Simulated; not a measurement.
# Relaxation around an Al vacancy in SrAl₂S₄

An Al vacancy in SrAl₂S₄, a crystal with space group Cccm: charge state −2, in a supercell of 55 atoms whose total spin moment was set to 1 μB. The atoms were relaxed with PBEsol.

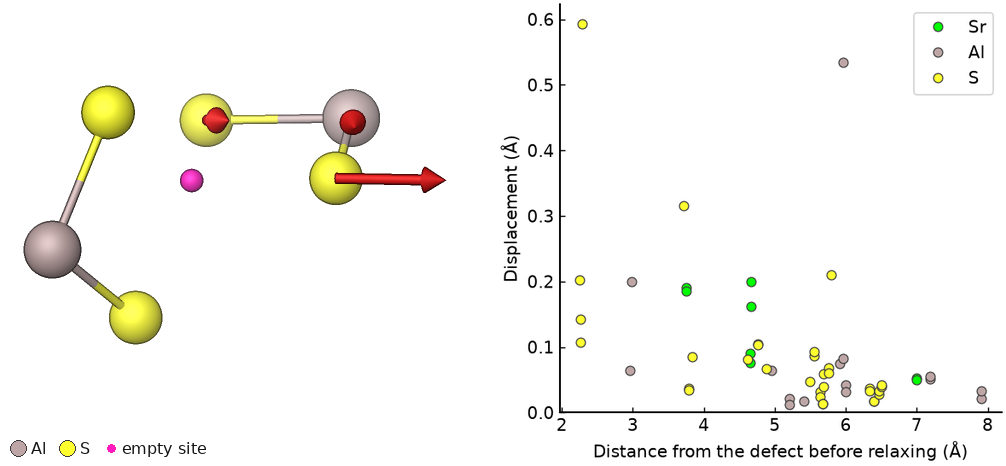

Left: the surroundings of the defect before relaxing, with arrows 3 times as long as the displacements. Right: how far each atom moves.

The nearest neighbours of the empty site are four S. Some of them move toward it and others away: S from 2.25–2.28 Å to 2.12–2.88 Å. Two Al from farther out come as near as that, 2.89–2.91 Å away. The largest displacement is 0.59 Å; beyond 5.9 Å, half the shortest distance between a defect and its periodic image, no atom moves by more than 0.54 Å.

Measured cost: 3.5 min on 8 threads of Arm Neoverse V2, shared host (relaxation of atoms, PBEsol, spin-polarised, Sr8Al15S32, 55 atoms, charge -2, k-mesh 1×1×1, cutoff 420 eV).
